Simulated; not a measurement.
# MgNH (triplet): wave-function methods side by side at distance N1–Mg2 = 6.258 Å, 6-31G, part 2 of 2

Gaussian basis; 6-31G, core rule «outside noble gas», up to 6 orbitals frozen.

## (12) CASSCF and MRCISD+Q, 4 electrons in 4 orbitals

Contents of in.yaml:

```yaml
crystal:
  periodic: [false, false, false]
  atoms:
    - {symbol: N, position_ang: [0.000000, 0.000000, 1.749000]}
    - {symbol: Mg, position_ang: [0.000000, 0.000000, -4.509000]}
    - {symbol: H, position_ang: [0.000000, 0.000000, 2.760000]}
basis:
  gaussian: {orbitals: 6-31G}
magnetization: {spin_polarized: false, initial_magnetization: 2}
correlation: {method: fic_mrcisd_q, electrons: outside_noble_gas, active_space: {window: {electrons: 4, orbitals: 4}}}
```

Started as:

```sh
$ dft run in.yaml --threads 1 --pin off --events-out ev --progress --plain --max-ram 2393MiB
```

The log of the run, shortened:

```text
Functional definition: HF
  name "HF"
  cite "Fock, Z. Phys. 61, 126 (1930) doi:10.1007/BF01340294"
  parent pbe
[...]
296 factors; integrals over basis functions are off by at most 4.0e-4 eV
[...]
mean field -6926.20656457 eV, -254.5333964965 hartree, gradient 4.2e-6 eV, S^2 2.000000; 5 other end points of the search recorded, 0 dependent functions left out
reference -6926.20656457 eV, -254.5333964965 hartree; 11, 9 occupied and 13, 15 virtual orbitals, 296 factors
state -6926.84509428 eV, -254.5568620306 hartree
contracted CI cycle   1: correlation 0.00000000 eV, 0.0000000000 hartree, residual 1.01e1 eV
contracted CI cycle   2: correlation -1.97560610 eV, -0.0726021852 hartree, residual 2.30e0 eV
contracted CI cycle   3: correlation -2.08101698 eV, -0.0764759635 hartree, residual 5.36e-1 eV
contracted CI cycle   4: correlation -2.08633792 eV, -0.0766715045 hartree, residual 1.41e-1 eV
[...]
state -6926.53717527 eV, -254.5455462156 hartree
contracted CI cycle   1: correlation 0.00000000 eV, 0.0000000000 hartree, residual 1.18e1 eV
contracted CI cycle   2: correlation -2.23669593 eV, -0.0821970593 hartree, residual 1.99e0 eV
contracted CI cycle   3: correlation -2.36084422 eV, -0.0867594248 hartree, residual 6.02e-1 eV
contracted CI cycle   4: correlation -2.37097715 eV, -0.0871318031 hartree, residual 1.96e-1 eV
contracted CI cycle   5: correlation -2.37189181 eV, -0.0871654162 hartree, residual 5.53e-2 eV
contracted CI cycle   6: correlation -2.37196278 eV, -0.0871680245 hartree, residual 1.38e-2 eV
contracted CI cycle   7: correlation -2.37196741 eV, -0.0871681945 hartree, residual 3.93e-3 eV
contracted CI cycle   8: correlation -2.37196775 eV, -0.0871682070 hartree, residual 1.06e-3 eV
state -6926.53717527 eV, -254.5455462156 hartree; corrected -6929.07093826 eV, -254.6386602879 hartree
state -6926.84509428 eV, -254.5568620306 hartree; corrected -6929.10872722 eV, -254.6400490067 hartree
Total energy: -6929.10872722 eV, -254.6400490067 hartree
```

Run time: 1.2 s. Hardware: 1 thread of Arm Neoverse V2, shared host.

From the report: 10 determinants; active occupations 1.97, 1.00, 1.00, 0.03.

## (13) CASSCF and NEVPT2, 4 electrons in 4 orbitals

in.yaml, as its differences from that of step 12:

```diff
@@ -9,2 +9,2 @@
 magnetization: {spin_polarized: false, initial_magnetization: 2}
-correlation: {method: fic_mrcisd_q, electrons: outside_noble_gas, active_space: {window: {electrons: 4, orbitals: 4}}}
+correlation: {method: sc_nevpt2, electrons: outside_noble_gas, active_space: {window: {electrons: 4, orbitals: 4}}}
```

Same command.

The log of the run, shortened:

```text
Functional definition: HF
  name "HF"
  cite "Fock, Z. Phys. 61, 126 (1930) doi:10.1007/BF01340294"
  parent pbe
[...]
296 factors; integrals over basis functions are off by at most 4.0e-4 eV
[...]
mean field -6926.20656457 eV, -254.5333964965 hartree, gradient 4.2e-6 eV, S^2 2.000000; 5 other end points of the search recorded, 0 dependent functions left out
reference -6926.20656457 eV, -254.5333964965 hartree; 11, 9 occupied and 13, 15 virtual orbitals, 296 factors
state -6926.84509428 eV, -254.5568620306 hartree
state -6926.84509428 eV, -254.5568620306 hartree; corrected -6928.40556992 eV, -254.6142084527 hartree
state -6926.53717527 eV, -254.5455462156 hartree
state -6926.53717527 eV, -254.5455462156 hartree; corrected -6928.33193543 eV, -254.6115024350 hartree
state -6926.84509428 eV, -254.5568620306 hartree; corrected -6928.40556992 eV, -254.6142084527 hartree
Total energy: -6928.40556992 eV, -254.6142084527 hartree
```

It took 0.66 s on 1 thread of Arm Neoverse V2, shared host.

From the report: 10 determinants; active occupations 1.97, 1.00, 1.00, 0.03.

## (14) CASSCF and MRCISD+Q, 8 electrons in 9 orbitals

in.yaml, as its differences from that of step 13:

```diff
@@ -9,2 +9,2 @@
 magnetization: {spin_polarized: false, initial_magnetization: 2}
-correlation: {method: sc_nevpt2, electrons: outside_noble_gas, active_space: {window: {electrons: 4, orbitals: 4}}}
+correlation: {method: fic_mrcisd_q, electrons: outside_noble_gas, active_space: {window: {electrons: 8, orbitals: 9}, shells: [{species: H, l: s, shell: 1}, {species: Mg, l: s, shell: 3}, {species: Mg, l: p, shell: 3}, {species: "N", l: s, shell: 2}, {species: "N", l: p, shell: 2}]}}
```

Launched as before.

The log of the run, shortened:

```text
Functional definition: HF
  name "HF"
  cite "Fock, Z. Phys. 61, 126 (1930) doi:10.1007/BF01340294"
  parent pbe
[...]
472 factors; integrals over basis functions are off by at most 1.1e-7 eV
[...]
mean field -6926.20653531 eV, -254.5333954213 hartree, gradient 4.2e-6 eV, S^2 2.000000; 5 other end points of the search recorded, 0 dependent functions left out
reference -6926.20653531 eV, -254.5333954213 hartree; 11, 9 occupied and 13, 15 virtual orbitals, 472 factors
state -6927.76222885 eV, -254.5905661044 hartree
contracted CI cycle   1: correlation 0.00000000 eV, 0.0000000000 hartree, residual 9.48e0 eV
contracted CI cycle   2: correlation -1.21566678 eV, -0.0446749303 hartree, residual 1.99e0 eV
contracted CI cycle   3: correlation -1.27123307 eV, -0.0467169535 hartree, residual 3.58e-1 eV
contracted CI cycle   4: correlation -1.27339918 eV, -0.0467965565 hartree, residual 7.78e-2 eV
contracted CI cycle   5: correlation -1.27350447 eV, -0.0468004261 hartree, residual 1.54e-2 eV
contracted CI cycle   6: correlation -1.27350844 eV, -0.0468005720 hartree, residual 3.07e-3 eV
contracted CI cycle   7: correlation -1.27350862 eV, -0.0468005785 hartree, residual 7.72e-4 eV
state -6927.76222885 eV, -254.5905661044 hartree; corrected -6929.06147718 eV, -254.6383126000 hartree
Total energy: -6929.06147718 eV, -254.6383126000 hartree
Checks for a lower state left out: starts, orbital_swaps
```

It took 3.6 s on 1 thread of Arm Neoverse V2, shared host; peak memory 0.31 GiB.

From the report: 3,880 determinants; active occupations 2.00, 1.98, 1.85, 1.00, 1.00, 0.05, 0.05, 0.05, 0.03.

## (15) CASSCF and NEVPT2, 8 electrons in 9 orbitals

Contents of in.yaml:

```yaml
crystal:
  periodic: [false, false, false]
  atoms:
    - {symbol: N, position_ang: [0.000000, 0.000000, 1.749000]}
    - {symbol: Mg, position_ang: [0.000000, 0.000000, -4.509000]}
    - {symbol: H, position_ang: [0.000000, 0.000000, 2.760000]}
basis:
  gaussian: {orbitals: 6-31G}
magnetization: {spin_polarized: false, initial_magnetization: 2}
correlation: {method: sc_nevpt2, electrons: outside_noble_gas, active_space: {window: {electrons: 8, orbitals: 9}, shells: [{species: H, l: s, shell: 1}, {species: Mg, l: s, shell: 3}, {species: Mg, l: p, shell: 3}, {species: "N", l: s, shell: 2}, {species: "N", l: p, shell: 2}]}}
```

Launched as before.

The log of the run, shortened:

```text
Functional definition: HF
  name "HF"
  cite "Fock, Z. Phys. 61, 126 (1930) doi:10.1007/BF01340294"
  parent pbe
[...]
472 factors; integrals over basis functions are off by at most 1.1e-7 eV
[...]
mean field -6926.20653531 eV, -254.5333954213 hartree, gradient 4.2e-6 eV, S^2 2.000000; 5 other end points of the search recorded, 0 dependent functions left out
reference -6926.20653531 eV, -254.5333954213 hartree; 11, 9 occupied and 13, 15 virtual orbitals, 472 factors
state -6927.76222885 eV, -254.5905661044 hartree
state -6927.76222885 eV, -254.5905661044 hartree; corrected -6928.74244974 eV, -254.6265885575 hartree
Total energy: -6928.74244974 eV, -254.6265885575 hartree
Checks for a lower state left out: starts, orbital_swaps
```

It took 2.8 s on 1 thread of Arm Neoverse V2, shared host.

From the report: 3,880 determinants; active occupations 2.00, 1.98, 1.85, 1.00, 1.00, 0.05, 0.05, 0.05, 0.03.

## (16) Full CI

Contents of in.yaml:

```yaml
crystal:
  periodic: [false, false, false]
  atoms:
    - {symbol: N, position_ang: [0.000000, 0.000000, 1.749000]}
    - {symbol: Mg, position_ang: [0.000000, 0.000000, -4.509000]}
    - {symbol: H, position_ang: [0.000000, 0.000000, 2.760000]}
basis:
  gaussian: {orbitals: 6-31G}
magnetization: {spin_polarized: false, initial_magnetization: 2}
correlation: {method: fci, electrons: outside_noble_gas}
```

Launched as before.

The log of the run, shortened:

```text
Functional definition: HF
  name "HF"
  cite "Fock, Z. Phys. 61, 126 (1930) doi:10.1007/BF01340294"
  parent pbe
[...]
472 factors; integrals over basis functions are off by at most 1.1e-7 eV
[...]
mean field -6926.20653531 eV, -254.5333954213 hartree, gradient 4.2e-6 eV, S^2 2.000000; 5 other end points of the search recorded, 0 dependent functions left out
[...]
6 core orbitals not correlated: weight in the atoms' cores, before any rotation towards them, 1.000 or more for the frozen orbitals, at most 0.000 for the correlated occupied ones
reference -6926.20653531 eV, -254.5333954213 hartree; 5, 3 occupied and 13, 15 virtual orbitals, 472 factors
state -6929.06464448 eV, -254.6384289959 hartree
Total energy: -6929.06464448 eV, -254.6384289959 hartree
```

It took 14 s on 1 thread of Arm Neoverse V2, shared host; peak memory 0.32 GiB.

From the report: 2,340,352 determinants, symmetry A2.

## (17) Natural occupations

Natural occupations of the FCI state about the gap (report; correlated orbitals 1 to 10): 1.984, 1.968, 1.850, 0.994, 0.994, 0.049, 0.049, 0.048, 0.030, 0.012. The count of effectively unpaired electrons, Σ n²(2 − n)², is 2.11; a single determinant of this spin has 2.

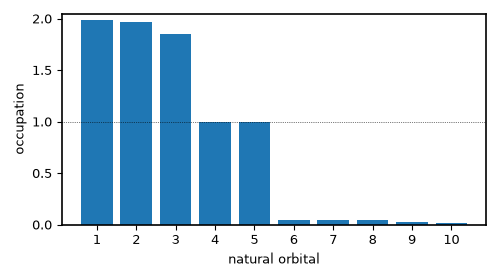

Natural occupations of the FCI state.

## (18) Misses and costs

The yardstick is full CI for this spin, exact in this basis with these frozen cores. Rows without a time are mean-field rows or come out of runs for another level: lower rungs of the coupled-cluster runs, CASSCF and MRCISD of the multireference runs, or the Hartree-Fock search. The times of RCCSD(T), UCCSD(T) include forces.

Differences are taken before rounding.

```tsv
method	energy from the lowest ROHF (meV)	from FCI (meV)	time
ROHF	0.0	+2858.1	
UHF	-122.5	+2735.6	
RMP2	-2088.0	+770.1	
UMP2	-2118.6	+739.5	
CISD	-2661.2	+196.8	0.75 s
RCCSD	-2841.4	+16.7	
UCCSD	-2842.4	+15.7	
RCCSD(T)	-2852.7	+5.4	0.93 s
UCCSD(T)	-2853.7	+4.4	1.1 s
BCCD(T)	-2852.5	+5.6	0.87 s
RCCSDT	-2855.5	+2.6	
UCCSDT	-2856.5	+1.6	
CISDTQ	-2853.6	+4.4	4.2 s
RCCSDT(Q)	-2857.8	+0.3	2.7 s
UCCSDT(Q)	-2858.7	-0.6	2.7 s
RCCSDTQ	-2858.2	-0.1	22 s
UCCSDTQ	-2859.1	-1.1	23 s
CASSCF pair	-638.5	+2219.6	
NEVPT2 pair	-2199.0	+659.1	0.66 s
MRCISD pair	-2725.2	+132.9	
MRCISD+Q pair	-2902.2	-44.1	1.2 s
CASSCF valence	-1555.7	+1302.4	
NEVPT2 valence	-2535.9	+322.2	2.8 s
MRCISD valence	-2829.2	+28.9	
MRCISD+Q valence	-2854.9	+3.2	3.6 s
FCI	-2858.1	0	14 s
```

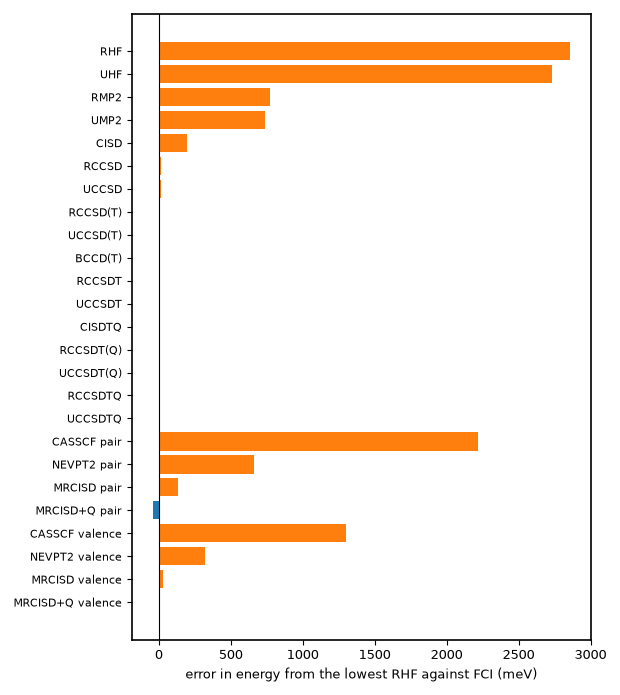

Error of each method against FCI.

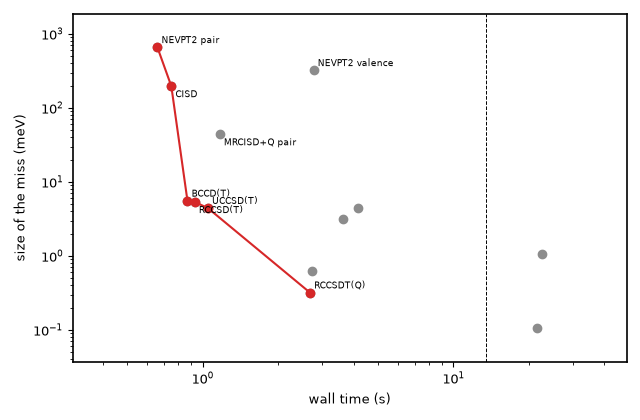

Accuracy for the time spent; red marks the levels that beat every quicker one drawn (of those quicker than the yardstick), and the dashed line is the time of FCI. Only those levels and the largest misses are named. Times are from a shared host.

## (19) Results

What follows sums up all 2 parts.

| quantity | value |
| --- | --- |
| FCI from the ROHF energy | -2.8581 eV |
| RMP2 from FCI | +770.1 meV |
| UMP2 from FCI | +739.5 meV |
| RCCSD from FCI | +16.7 meV |
| RCCSD(T) from FCI | +5.4 meV |
| UCCSD(T) from FCI | +4.4 meV |
| RCCSDT(Q) from FCI | +0.3 meV |
| UCCSDT(Q) from FCI | -0.6 meV |
| NEVPT2 pair from FCI | +659.1 meV |
| MRCISD+Q pair from FCI | -44.1 meV |
| NEVPT2 valence from FCI | +322.2 meV |
| levels within 1 kcal/mol (43 meV) | RCCSD, UCCSD, RCCSD(T), UCCSD(T), BCCD(T), RCCSDT, UCCSDT, CISDTQ, RCCSDT(Q), UCCSDT(Q), RCCSDTQ, UCCSDTQ, MRCISD valence, MRCISD+Q valence |
| T1 diagnostic | 0.016 |
| effectively unpaired electrons | 2.11 |

What this shows: RCCSD(T) misses by +5.4 meV, 0.2 % of the correlation energy. MRCISD+Q pair falls below full CI: the +Q correction isn't variational, and the cores differ from full CI's. One determinant dominates. Of the multireference levels listed MRCISD+Q valence comes nearest in total energy (+3.2 meV), which doesn't show that its space is the better one. These misses are within one basis, not against nature; the frozen cores of restricted and unrestricted runs differ, which can shift their rows.

Levels on UHF freeze UHF's core orbitals, full CI those of ROHF, so the U rows can settle a little off it for that reason alone.

With open shells the CI space here admits some higher excitations, so it is larger than plain CISD.

For cost: RCCSDT(Q) gets within 0.3 meV in 2.7 s, where FCI took 14 s; the quickest level in the cost chart, NEVPT2 pair, takes 0.66 s and misses by 659.1 meV.
